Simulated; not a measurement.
**N_i (6-fold void) in GaN (P6_3mc), charge −1**

How does the lattice of GaN (P6_3mc) respond to N_i (6-fold void) at charge −1, and which states lie at the filling edge? The model is a cell of 72 host atoms with 1 N put in.

Program: an electronic-structure code. Level of theory: plane-wave PAW DFT, r2SCAN; relaxation and single points of a defect supercell at fixed charge in a uniform background. Results are calculated unless marked as measured.

## (1) The structure

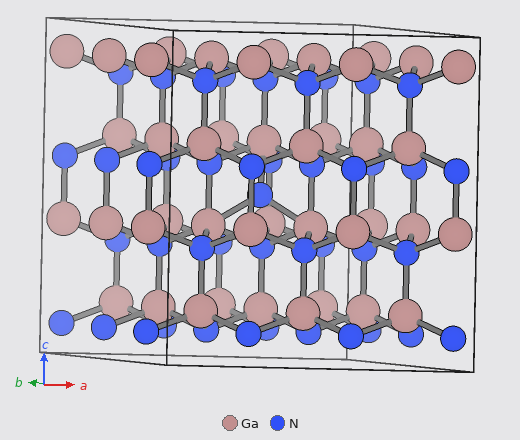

Start, viewed slightly off an axis; gallium pink, nitrogen blue. Some periodic images of atoms are drawn too.

The cell holds 73 atoms: 36 Ga and 37 N. Its edges and angles: a = 9.550 Å, b = 9.550 Å, c = 10.368 Å, α = 90.0°, β = 90.0°, γ = 120.0°. It derives from GaN (space group P6_3mc). Nearest the centre at fractional (0.721, 0.776, 0.344): N73 at 0.00 Å, Ga65 at 1.87 Å, N67 at 1.87 Å, Ga41 at 1.87 Å, N43 at 1.87 Å, N68 at 1.87 Å, Ga66 at 1.87 Å, N35 at 2.91 Å. The cell carries charge −1.

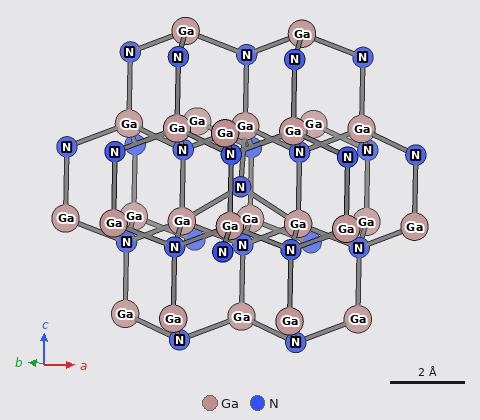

The atoms within 5 Å of the centre.

Structure file:

```xyz
73
Lattice="9.5498 0.0000 0.0000 -4.7749 8.2704 0.0000 0.0000 0.0000 10.3677" Properties=species:S:1:pos:R:3 pbc="T T T"
Ga    1.5916    0.9189    2.5873
Ga    0.0000    1.8379    5.1792
N     1.5916    0.9189    4.5405
N     0.0000    1.8379    1.9486
Ga    1.5916    0.9189    7.7711
Ga    0.0000    1.8379   10.3630
N     1.5916    0.9189    9.7243
N     0.0000    1.8379    7.1324
Ga    0.0000    3.6757    2.5873
Ga   -1.5916    4.5947    5.1792
N     0.0000    3.6757    4.5405
N    -1.5916    4.5947    1.9486
Ga    0.0000    3.6757    7.7711
Ga   -1.5916    4.5947   10.3630
N     0.0000    3.6757    9.7243
N    -1.5916    4.5947    7.1324
Ga   -1.5916    6.4325    2.5873
Ga   -3.1833    7.3515    5.1792
N    -1.5916    6.4325    4.5405
N    -3.1833    7.3515    1.9486
Ga   -1.5916    6.4325    7.7711
Ga   -3.1833    7.3515   10.3630
N    -1.5916    6.4325    9.7243
N    -3.1833    7.3515    7.1324
Ga    4.7749    0.9189    2.5873
Ga    3.1833    1.8379    5.1792
N     4.7749    0.9189    4.5405
N     3.1833    1.8379    1.9486
Ga    4.7749    0.9189    7.7711
Ga    3.1833    1.8379   10.3630
N     4.7749    0.9189    9.7243
N     3.1833    1.8379    7.1324
Ga    3.1833    3.6757    2.5873
Ga    1.5916    4.5947    5.1792
N     3.1833    3.6757    4.5405
N     1.5916    4.5947    1.9486
Ga    3.1833    3.6757    7.7711
Ga    1.5916    4.5947   10.3630
N     3.1833    3.6757    9.7243
N     1.5916    4.5947    7.1324
Ga    1.5916    6.4325    2.5873
Ga    0.0000    7.3515    5.1792
N     1.5916    6.4325    4.5405
N     0.0000    7.3515    1.9486
Ga    1.5916    6.4325    7.7711
Ga    0.0000    7.3515   10.3630
N     1.5916    6.4325    9.7243
N     0.0000    7.3515    7.1324
Ga    7.9582    0.9189    2.5873
Ga    6.3665    1.8379    5.1792
N     7.9582    0.9189    4.5405
N     6.3665    1.8379    1.9486
Ga    7.9582    0.9189    7.7711
Ga    6.3665    1.8379   10.3630
N     7.9582    0.9189    9.7243
N     6.3665    1.8379    7.1324
Ga    6.3665    3.6757    2.5873
Ga    4.7749    4.5947    5.1792
N     6.3665    3.6757    4.5405
N     4.7749    4.5947    1.9486
Ga    6.3665    3.6757    7.7711
Ga    4.7749    4.5947   10.3630
N     6.3665    3.6757    9.7243
N     4.7749    4.5947    7.1324
Ga    4.7749    6.4325    2.5873
Ga    3.1833    7.3515    5.1792
N     4.7749    6.4325    4.5405
N     3.1833    7.3515    1.9486
Ga    4.7749    6.4325    7.7711
Ga    3.1833    7.3515   10.3630
N     4.7749    6.4325    9.7243
N     3.1833    7.3515    7.1324
N     3.1833    6.4138    3.5639
```

Screening for the image-charge correction: ε∞ = (5.83, 5.83, 6.02), ε0 = (10.10, 10.10, 11.19), computed on the host (DFPT, PBEsol, on the r2SCAN cell), and a cell off the functional's own equilibrium shifts the ionic part.

The cell's shortest repeat is 9.5 Å.

## (2) Geometry, r2SCAN

Random displacements of about 0.05 Å break the site symmetry at the start, so that the relaxation can reach a distorted minimum if there is one. Forces are taken at one point at (¼, ¼, ¼). The cell holds 1 electron more than the neutral one, with a uniform background that keeps it neutral on the whole.

qm1.relax/input.yaml reads:

```yaml
crystal:
  lattice:
    - [3.18327254, 0.0, 0.0]
    - [-1.59163627, 2.75679489, 0.0]
    - [0.0, 0.0, 5.18383161]
  atoms:
    - { symbol: Ga, position: [0.66666667, 0.33333333, 0.49910624] }
    - { symbol: Ga, position: [0.33333333, 0.66666667, 0.99910624] }
    - { symbol: "N", position: [0.66666667, 0.33333333, 0.87589376] }
    - { symbol: "N", position: [0.33333333, 0.66666667, 0.37589376] }
  supercell: [3, 3, 2]
  defects:
    - { interstitial: { symbol: "N", position: [0.72109, 0.775513, 0.34375] } }
total_charge: -1
basis:
  ecutwfc: 500
  xc_grid: 2
hamiltonian:
  xc: r2scan
  pseudopotentials: { kind: paw, paw: { folder: soft_1 } }
kpoints:
  mp_grid: { grid: [1, 1, 1], shift: [0.25, 0.25, 0.25] }
scf:
  occupations: { method: fixed }
  max_iter: 60
output:
  forces: true
  charged_corrections: { epsilon: [5.83, 5.83, 6.02], static_epsilon: [10.1, 10.1, 11.19] }
relax:
  f_tol: 0.02
  max_steps: 80
  random_displacement: { amplitude: 0.05, seed: 4262 }
checkpoint:
  write: "../qm1.relax.run"
  compress: false
  write_wavefunctions: true
  write_every: 100000
```

Launch:

```bash
> dft run input.yaml --threads 6 --pin off --max-ram 37683MiB --backend cuda --events-out ev --progress --plain --runs-dir out
```

Numbers of over 12 decimals in the logs are rounded to 6 here.

Log:

```text
[... repeated set-up lines and file paths are left out, and long positions are rounded to six places ...]
Engine: dft, x86_64-unknown-linux-gnu
Pseudopotentials: kind: paw
Pseudopotential: Ga, paw, valence charge 13, recommended cutoff 500 eV (meta_gga), soft_1/Ga.paw
Pseudopotential: N, paw, valence charge 5, recommended cutoff 500 eV (meta_gga), soft_1/N.paw
Functional definition: r2SCAN
  parameter k0 = 0.174
  parameter k1 = 0.065
  parameter a1 = 4.9479
  exchange = r2scan_x(k0 = k0, k1 = k1, a1 = a1)
  correlation = r2scan_c
device memory: the entry about to start is reckoned to put 5.1 GiB on a device that reports 78.0 GiB free
GPU FFT provider: cuFFT
GPU libraries: cuBLAS 13.8.2, cuFFT 12.4.0, cuSOLVER 12.3.4
Crystal: 73 atoms, lattice volume = 818.845 Å³
Basis set: ecut = 500 eV, 20899 PW (Γ), exchange–correlation on 144×144×160 points (8 copies of the dense FFT grid, shifted against one another)
Bands: 400, of which v1, the nominal top of the filled ones, is band 327 counted from 1 (326 counted from 0)
Symmetry: 1 space group operations
k-points: 1
Non-local potential: Ga, projectors of the file, l = 0: 2, l = 1: 2, l = 2: 3, l = 3: 1
Non-local potential: N, projectors of the file, l = 0: 2, l = 1: 2, l = 2: 1
PAW form: soft (Blöchl's): semilocal exchange-correlation on the pseudo side does not see the compensation charge
PAW frozen core: Ga, regenerated for the run's functional (the file was generated under x = pbe(κ = 0.804, μ = 0.219515), c = pbe(β = 0.066725))
PAW frozen core: N, regenerated for the run's functional (the file was generated under x = pbe(κ = 0.804, μ = 0.219515), c = pbe(β = 0.066725))
PAW one-centre angular grid: Ga, 590 points (default); XC on 160 Gauss nodes
PAW one-centre angular grid: N, 302 points (default); XC on 160 Gauss nodes
Initial density: superposition of atomic densities (chi_scale 0.1, normalization cell, long waves kept (reshape's long-wave potential 0.25 eV rms))
Initial wavefunctions: pseudopotential atomic-orbital guess
GPU buffer pool allocated for 414720 grid points (all kernels)
GPU transforms: local potential: pruned to the plane-wave sphere, on 72×72×75; band sums: pruned to the plane-wave sphere, on 72×72×80
Functional: x = r2scan, c = r2scan; τ floored in thin density (d = 2e-4 eV/Å³)
SCF iter   1: F=—  HF=-150727.298165 eV  |F-HF|=—  |Δ(HF+E_count)|=         —  Δρ=1.13e-1  dr2=8.53e1  dr2_τ=1.04e1  ethr=3.10e-3  ⟨swp⟩=4.0  Hψ=1066  notcnv=0  defer=68
preconditioner: auto → Resta (q_TF=auto, 2.628 Å⁻¹)  ε∞=4.5  [insulator: Δε(μ)=0.374 eV  Ē_g=17.698 eV  n_scr=236 (ndim 8)  ℏωp=33.2 eV  f_vac=0.000  ε∞_Penn≈4.5]
SCF iter   2: F=—  HF=-150710.827892 eV  |F-HF|=—  |Δ(HF+E_count)|=    1.65e1  Δρ=5.08e-2  dr2=1.18e1  dr2_τ=1.30e0  ethr=3.10e-3  ⟨swp⟩=2.0  Hψ=770  notcnv=0  defer=71
SCF iter   3: F=—  HF=-150712.387320 eV  |F-HF|=—  |Δ(HF+E_count)|=    1.56e0  Δρ=1.77e-2  dr2=1.95e0  dr2_τ=1.44e-1  ethr=1.81e-3  ⟨swp⟩=2.0  Hψ=338  notcnv=0  defer=71
SCF iter   4: F=—  HF=-150712.358687 eV  |F-HF|=—  |Δ(HF+E_count)|=   2.86e-2  Δρ=6.25e-3  dr2=3.30e-1  dr2_τ=3.39e-2  ethr=2.98e-4  ⟨swp⟩=3.0  Hψ=550  notcnv=0  defer=71
SCF iter   5: F=—  HF=-150712.338427 eV  |F-HF|=—  |Δ(HF+E_count)|=   2.03e-2  Δρ=3.14e-3  dr2=6.09e-2  dr2_τ=5.42e-3  ethr=5.04e-5  ⟨swp⟩=3.0  Hψ=666  notcnv=0  defer=71
SCF iter   6: F=—  HF=-150712.350208 eV  |F-HF|=—  |Δ(HF+E_count)|=   1.18e-2  Δρ=1.74e-3  dr2=2.10e-2  dr2_τ=1.82e-3  ethr=9.32e-6  ⟨swp⟩=3.0  Hψ=766  notcnv=0  defer=71
SCF iter   7: F=—  HF=-150712.348622 eV  |F-HF|=—  |Δ(HF+E_count)|=   1.59e-3  Δρ=3.10e-4  dr2=8.07e-4  dr2_τ=3.80e-5  ethr=3.21e-6  ⟨swp⟩=3.0  Hψ=664  notcnv=0  defer=71
SCF iter   8: F=—  HF=-150712.349190 eV  |F-HF|=—  |Δ(HF+E_count)|=   5.68e-4  Δρ=9.95e-5  dr2=8.55e-5  dr2_τ=8.57e-6  ethr=1.23e-7  ⟨swp⟩=2.0  Hψ=661  notcnv=0  defer=66
SCF iter   9: F=—  HF=-150712.349204 eV  |F-HF|=—  |Δ(HF+E_count)|=   1.39e-5  Δρ=4.65e-5  dr2=1.93e-5  dr2_τ=1.90e-6  ethr=1.31e-8  ⟨swp⟩=2.0  Hψ=661  notcnv=0  defer=66
SCF iter  10: F=-150712.349202 eV  HF=-150712.349204 eV  |F-HF|=2.77e-6  |Δ(HF+E_count)|=   6.57e-7  Δρ=2.71e-5  dr2=5.16e-6  dr2_τ=7.37e-7  ethr=1.53e-9  ⟨swp⟩=4.0  Hψ=1061  notcnv=0
SCF 1 converged in 10 iterations: F = -150712.349202 eV  dr2 = 5.16e-6
  greatest PAW one-centre occupation: 0.995 electrons in one spin orbital (limit 2), on the Ga atom at site 65 (counted from 0), in its partial waves of l = 2
relax step   1: F+E_penalty+E_count = -150712.34920152 eV  Δ(F+E_penalty+E_count) = +0.000e0 eV  max|allowed force component| = 5.313e0 eV/Å  Δτ_max = 0.0000 Å  (10 SCF iters, dr2 threshold 1.00e-5 eV, accepted)
[... the SCF cycles and remarks between the steps are left out from here to the last step ...]
relax step   2: F+E_penalty+E_count = -150716.09227318 eV  Δ(F+E_penalty+E_count) = -3.743e0 eV  max|allowed force component| = 3.922e0 eV/Å  Δτ_max = 0.1740 Å  (7 SCF iters, dr2 threshold 1.00e-4 eV, accepted)
relax step   3: F+E_penalty+E_count = -150717.64796355 eV  Δ(F+E_penalty+E_count) = -1.556e0 eV  max|allowed force component| = 2.172e0 eV/Å  Δτ_max = 0.1981 Å  (7 SCF iters, dr2 threshold 1.00e-4 eV, accepted)
relax step   4: F+E_penalty+E_count = -150718.51480713 eV  Δ(F+E_penalty+E_count) = -8.668e-1 eV  max|allowed force component| = 2.092e0 eV/Å  Δτ_max = 0.2000 Å  (6 SCF iters, dr2 threshold 1.00e-4 eV, accepted)
relax step   5: F+E_penalty+E_count = -150719.21096226 eV  Δ(F+E_penalty+E_count) = -6.962e-1 eV  max|allowed force component| = 1.374e0 eV/Å  Δτ_max = 0.1938 Å  (6 SCF iters, dr2 threshold 1.00e-4 eV, accepted)
relax step   6: F+E_penalty+E_count = -150719.77442027 eV  Δ(F+E_penalty+E_count) = -5.635e-1 eV  max|allowed force component| = 4.897e-1 eV/Å  Δτ_max = 0.2000 Å  (6 SCF iters, dr2 threshold 1.00e-4 eV, accepted)
relax step   7: F+E_penalty+E_count = -150719.93602048 eV  Δ(F+E_penalty+E_count) = -1.616e-1 eV  max|allowed force component| = 4.303e-1 eV/Å  Δτ_max = 0.2000 Å  (6 SCF iters, dr2 threshold 3.05e-5 eV, accepted)
relax step   8: F+E_penalty+E_count = -150719.98879474 eV  Δ(F+E_penalty+E_count) = -5.277e-2 eV  max|allowed force component| = 5.571e-1 eV/Å  Δτ_max = 0.2000 Å  (6 SCF iters, dr2 threshold 2.35e-5 eV, accepted)
relax step   9: F+E_penalty+E_count = -150720.00614334 eV  Δ(F+E_penalty+E_count) = -1.735e-2 eV  max|allowed force component| = 1.629e-1 eV/Å  Δτ_max = 0.0861 Å  (5 SCF iters, dr2 threshold 1.00e-4 eV, accepted)
relax step  10: F+E_penalty+E_count = -150720.00794497 eV  Δ(F+E_penalty+E_count) = -1.802e-3 eV  max|allowed force component| = 1.230e-1 eV/Å  Δτ_max = 0.0654 Å  (7 SCF iters, dr2 threshold 2.27e-6 eV, accepted)
relax step  11: F+E_penalty+E_count = -150720.01456188 eV  Δ(F+E_penalty+E_count) = -6.617e-3 eV  max|allowed force component| = 4.130e-2 eV/Å  Δτ_max = 0.0666 Å  (7 SCF iters, dr2 threshold 1.29e-6 eV, accepted)
SCF iter   1: F=—  HF=-150720.011590 eV  |F-HF|=—  |Δ(HF+E_count)|=         —  Δρ=6.14e-4  dr2=1.09e-3  dr2_τ=4.01e-3  ethr=1.76e-6  ⟨swp⟩=5.0  Hψ=904  notcnv=0  defer=71
SCF iter   2: F=—  HF=-150720.012370 eV  |F-HF|=—  |Δ(HF+E_count)|=   7.80e-4  Δρ=3.30e-4  dr2=3.33e-4  dr2_τ=8.78e-6  ethr=1.66e-7  ⟨swp⟩=2.0  Hψ=763  notcnv=0  defer=70
SCF iter   3: F=—  HF=-150720.012381 eV  |F-HF|=—  |Δ(HF+E_count)|=   1.13e-5  Δρ=5.27e-5  dr2=1.82e-5  dr2_τ=3.30e-6  ethr=5.10e-8  ⟨swp⟩=2.0  Hψ=660  notcnv=0  defer=67
SCF iter   4: F=—  HF=-150720.014846 eV  |F-HF|=—  |Δ(HF+E_count)|=   2.47e-3  Δρ=2.27e-5  dr2=3.27e-6  dr2_τ=5.59e-7  ethr=2.79e-9  ⟨swp⟩=2.0  Hψ=660  notcnv=0  defer=67
SCF iter   5: F=—  HF=-150720.014846 eV  |F-HF|=—  |Δ(HF+E_count)|=   2.26e-7  Δρ=7.22e-6  dr2=3.74e-7  dr2_τ=3.17e-8  ethr=5.00e-10  ⟨swp⟩=2.0  Hψ=660  notcnv=0  defer=67
SCF iter   6: F=-150720.014846 eV  HF=-150720.014846 eV  |F-HF|=4.63e-8  |Δ(HF+E_count)|=   1.52e-7  Δρ=2.71e-6  dr2=5.24e-8  dr2_τ=5.06e-9  ethr=1.53e-11  ⟨swp⟩=4.0  Hψ=1385  notcnv=0
SCF 12 converged in 6 iterations: F = -150720.014846 eV  dr2 = 5.24e-8
relax step  12: F+E_penalty+E_count = -150720.01484635 eV  Δ(F+E_penalty+E_count) = -2.845e-4 eV  max|allowed force component| = 9.818e-3 eV/Å  Δτ_max = 0.0077 Å  (6 SCF iters, accepted)
NSCF: frozen V_eff on 1 k-points
the band table was solved once a step of the walk had ended and its energy, with any forces and stress, was formed, with the checks that follow a solve (1900 applications of the Hamiltonian). They found nothing against the state; [...]
iter 1 solved again at ethr=8.05e-12 eV; its pass at ethr=3.10e-3 eV (dr2=5.27e-8 eV) is discarded
SCF iter   1: F=—  HF=-150720.014846 eV  |F-HF|=—  |Δ(HF+E_count)|=         —  Δρ=2.72e-6  dr2=5.25e-8  dr2_τ=5.06e-9  ethr=8.05e-12  ⟨swp⟩=2.0  Hψ=1436  notcnv=0
SCF iter   2: F=-150720.014846 eV  HF=-150720.014846 eV  |F-HF|=4.13e-9  |Δ(HF+E_count)|=   1.17e-8  Δρ=1.06e-6  dr2=1.00e-8  dr2_τ=8.75e-10  ethr=8.02e-12  ⟨swp⟩=4.0  Hψ=1305  notcnv=0
SCF 13 converged in 2 iterations: F = -150720.014846 eV  dr2 = 1.00e-8
NSCF: frozen V_eff on 1 k-points
the band table was solved once a step of the walk had ended and its energy, with any forces and stress, was formed, with the checks that follow a solve (1473 applications of the Hamiltonian). They found nothing against the state; [...]
SCF converged after 2 iterations
Free energy (F): -150720.014846 eV
Harris-Foulkes:  -150720.014846 eV  (|F-HF|=4.13e-9)
Internal energy: -150720.014846 eV  (E = F + TS)
E sigma→0 (E₀):  -150720.014846 eV
Fermi energy:    11.307796 eV
--- Per-component energies (eV) ---
  E_band       = -467.544943
  E_kinetic    = 8821.172165
  E_local      = -51066.957114  (includes V_loc(G=0)·N_el)
  E_nonlocal   = -1870.700106
  E_hartree    = 32408.309946
  E_xc         = -4246.487246
  E_vxc        = -5148.030421  (∫ρ·V_xc dr)
  E_paw        = -77223.908549  (= ΣΔE_a)
  E_vpaw       = -16300.510250  (= ΣTr[D̂ρ^β])
  E_aug_tail   = 0.000925  (compensation charges beyond the density's cutoff)
  E_vtau       = 280.860826  (kinetic-family band-sum trace: ∫τ·v_τ [+ j·A + Jᵃ·Aᵃ] dr)
  E_ewald      = -57516.840617
  E_core_change = -24.604250  (= ΣΔE_core)
  E_smearing   = -0.000000  (= −TS)
  E_closure    = -0.000000  (closes the sum)
  E_deformation_potential = -18.227234  (in the stress; not in F)
  Σ components = -150720.014846   (vs F -150720.014846, Δ=0.00e0)
--- Forces (eV/Å), atoms counted from 1 ---
  atom   1  Ga    -0.00003171     0.00095521    -0.00050148
  atom   2  Ga    -0.00040894    -0.00187754    -0.00041077
  [... 30 atoms left out ...]
  atom  33  Ga    -0.00272614    -0.00292080    -0.00286251
  [... 1 atom left out ...]
  atom  35  N      0.00174816    -0.00032014     0.00293117
  [... 5 atoms left out ...]
  atom  41  Ga    -0.00342791     0.00187523     0.00212314
  [... 1 atom left out ...]
  atom  43  N     -0.00424645    -0.00167016     0.00218900
  [... 16 atoms left out ...]
  atom  60  N      0.00380317    -0.00079056    -0.00169480
  [... 4 atoms left out ...]
  atom  65  Ga    -0.00279981     0.00139655    -0.00096264
  atom  66  Ga    -0.00327163     0.00214138     0.00620040
  atom  67  N     -0.00382667     0.00349649    -0.00740713
  atom  68  N     -0.00356674     0.00890011     0.00815288
  [... 4 atoms left out ...]
  atom  73  N      0.00981638    -0.00455808     0.00294138
  max |Σ_I F_I| component: 3.07e-3 eV/Å
--- Charged-cell corrections in eV (Makov–Payne, q = -1.000 e, ε = [10.100, 10.100, 11.190]) ---
  F (periodic)     = -150720.014846  (uncorrected; the corrections below are reported, never added to it)
  E_corr1          = +0.209877  (monopole, q²α_M/2ε̄L, of the cell on which ε is isotropic)
  F Makov-Payne    = -150719.804969  (F + E_corr1; no measured alignment; for a localised charge, not one spread in a band: unchecked)
  no potential alignment in this run, which stands beside a crystal: run the host's input off dft write-host-input, and read the two finished runs by dft place-levels (neither reads a slab, a wire or a sheet, whose cell leaves a vacuum)
--- Band table (eV) ---
  k-point 0: bands = ["-8.3496", "-7.0954", "-6.9196", "-6.8371", [... 392 left out ...] "18.8274", "18.9185", "18.9743", "19.0901"]
--- Relaxed structure (12 steps of the walk, 12 accepted, 0 SCFs on fresh bases) ---
  F+E_penalty+E_count = -150720.01484635 eV   max|allowed force component| = 9.818e-3 eV/Å
  atoms:
    - { symbol: Ga, position: [0.218900, 0.108420, 0.251030] }
    - { symbol: Ga, position: [0.109089, 0.219644, 0.499623] }
    [... 30 atoms left out ...]
    - { symbol: Ga, position: [0.554536, 0.442579, 0.249738] }
    [... 1 atom left out ...]
    - { symbol: N, position: [0.553629, 0.441852, 0.439187] }
    [... 5 atoms left out ...]
    - { symbol: Ga, position: [0.535902, 0.760283, 0.262116] }
    [... 1 atom left out ...]
    - { symbol: N, position: [0.538316, 0.767482, 0.450979] }
    [... 16 atoms left out ...]
    - { symbol: N, position: [0.775514, 0.548052, 0.187014] }
    [... 4 atoms left out ...]
    - { symbol: Ga, position: [0.893852, 0.759263, 0.263064] }
    - { symbol: Ga, position: [0.774695, 0.883569, 0.473849] }
    - { symbol: N, position: [0.893941, 0.766500, 0.451504] }
    - { symbol: N, position: [0.794249, 0.949750, 0.151702] }
    [... 4 atoms left out ...]
    - { symbol: N, position: [0.755450, 0.838679, 0.260798] }
```

The job ended after 26 s (1 × NVIDIA H100 80GB HBM3 with 6 threads of AMD EPYC 7R13 (Zen 3), shared host; peak memory 1.8 GiB; 34 s of CPU time).

Step by step:

| step | energy less that of the first step (eV) | largest force component (eV/Å) |
| --- | --- | --- |
| 1 | 0.0000 | 5.3130 |
| 2 | -3.7431 | 3.9224 |
| 3 | -5.2988 | 2.1717 |
| 4 | -6.1656 | 2.0919 |
| 5 | -6.8618 | 1.3739 |
| 6 | -7.4252 | 0.4897 |
| 7 | -7.5868 | 0.4303 |
| 8 | -7.6396 | 0.5571 |
| 9 | -7.6569 | 0.1629 |
| 10 | -7.6587 | 0.1230 |
| 11 | -7.6654 | 0.0413 |
| 12 | -7.6656 | 0.0098 |

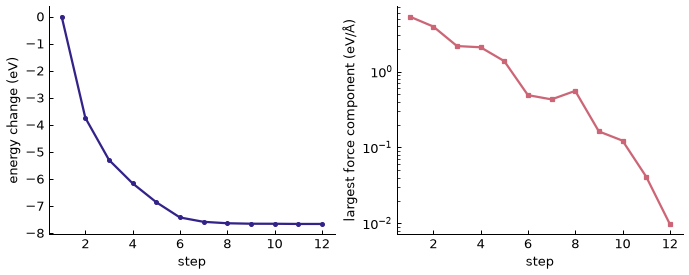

Energy and largest force along the relaxation.

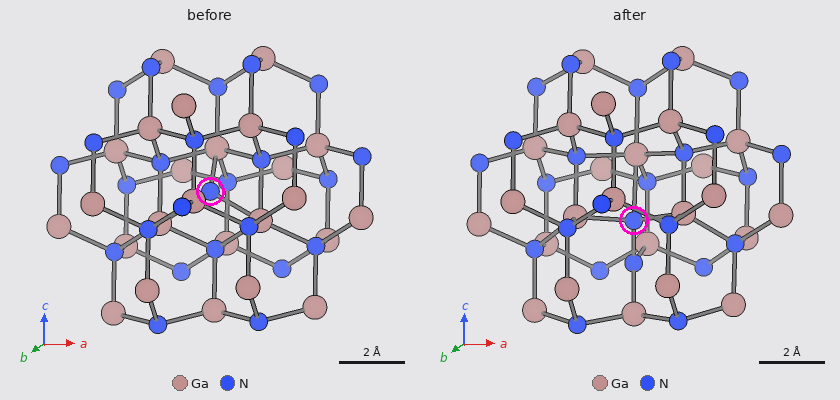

Before and after: the atoms that start within 5 Å of the centre. N73, which moves most, is ringed if it is among them.

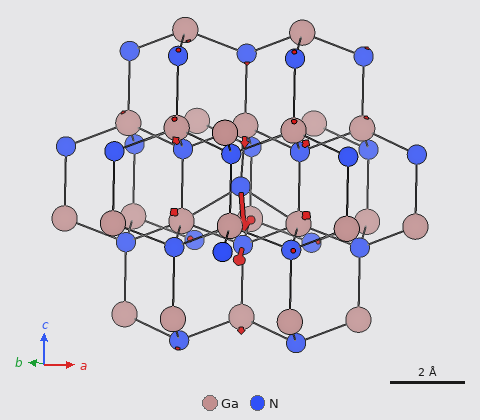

Displacements in the relaxation from the typed sites near the centre, exaggerated, the mean shift taken out; the longest in the cell stands for 1.00 Å.

The atoms that moved most (Å, from the sites as typed, ahead of the random displacement, the mean shift of all atoms taken out):

| atom | dx | dy | dz | length |
| --- | --- | --- | --- | --- |
| N73 | 0.031 | 0.527 | -0.854 | 1.004 |
| N68 | -0.129 | 0.508 | -0.370 | 0.641 |
| Ga66 | 0.001 | -0.039 | -0.260 | 0.263 |
| Ga65 | 0.140 | -0.148 | 0.146 | 0.251 |
| Ga41 | -0.099 | -0.140 | 0.136 | 0.219 |
| N67 | 0.107 | -0.088 | 0.147 | 0.202 |
| N43 | -0.111 | -0.080 | 0.141 | 0.197 |
| Ga49 | -0.009 | 0.195 | -0.019 | 0.196 |

The largest force component ends at 0.0098 eV/Å, within the tolerance of 0.02 eV/Å. The energy fell by 7.67 eV, counted from the randomly displaced start.

Neighbours of N73 at the end:

| atom | distance (Å) |
| --- | --- |
| N68 | 1.466 |
| Ga65 | 1.823 |
| Ga41 | 1.840 |
| Ga66 | 2.240 |
| Ga49 | 2.448 |
| N67 | 2.654 |
| N43 | 2.691 |
| Ga70 | 2.912 |
| N51 | 2.924 |

Among the atoms that came to bonding distance: N68–N73 1.47 Å (from 1.87).

[end of part 1 of 2]

[Logs are printed without paths, hosts, clocks, repeated set-up lines and the standing remarks that a program may print on its own settings, such as how far it seeks lower states.]

[Hosts, paths, dates, database ids (printed as entryN), source tags and the programs' standing remarks are cut or masked in the printed files.]

[A defect's name tells the site on which it was built; relaxed atoms can leave that site.]

[For some hosts the program warned that the k-mesh of the response run may be too coarse for force constants and the static dielectric constant; such warnings are not shown here.]
